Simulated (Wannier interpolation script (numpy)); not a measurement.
# Ir: spin Hall effect against filling

Ir, hexagonal, space group P6₃/mmc (No. 194), a = 2.751 Å and c = 4.462 Å. The sum runs over 90 × 90 × 45 k-points of a Wannier model, built from a PBEsol run with spin–orbit coupling in the unnamed code on 6 × 6 × 3 points, with Fermi occupations at 300 K. Here σ^z_xy means spin along z carried along x by a field along y, in units of (ħ/e) S/cm; papers that use ħ/2e print twice the number. Here x lies along a and z along c.

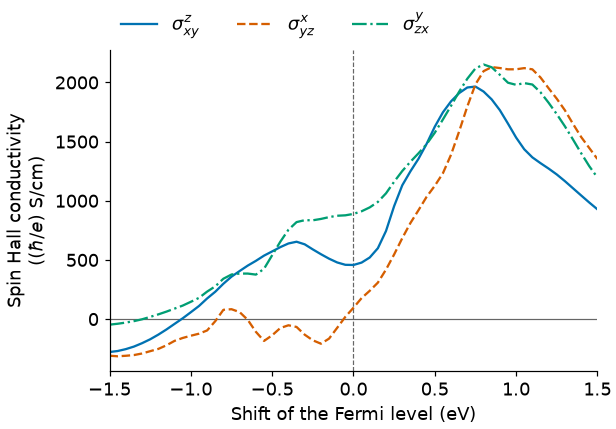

The component σ^z_xy of the neutral crystal, at zero shift, is 456 (ħ/e) S/cm. Within 0.1 eV to either side it lies between 456 and 520 (ħ/e) S/cm. σ^z_xy changes sign at about −1.05 eV. σ^z_xy lies farthest from zero at +0.75 eV, with 1960 (ħ/e) S/cm. Other potentials or Wannier functions can move such values by a tenth or more. The other components shown are σ^x_yz = 95 and σ^y_zx = 888 (ħ/e) S/cm at the Fermi level, so the response depends on how spin and current lie to the crystal axes. Across the transition series the intrinsic value tends to be negative up to about half filling of the d shell and positive beyond. Ir, with 9 valence electrons, follows that rule. The shift moves the filling alone; the bands stay those of the pure crystal. What impurities add to the effect isn't part of this sum. This is not the usual form of Ir, which has the space group Fm3̄m.

Unless a measurement is named, the values are calculated.

The run (Wannier interpolation script, sums over meshes up to 90×90×45, PBEsol, spin-orbit, Ir, 2 atoms, k-mesh 6×6×3, cutoff 420 eV) took 71 s on 4 threads of Intel Xeon Platinum 8488C (Sapphire Rapids), shared host. The earlier runs whose files it reads are not counted.
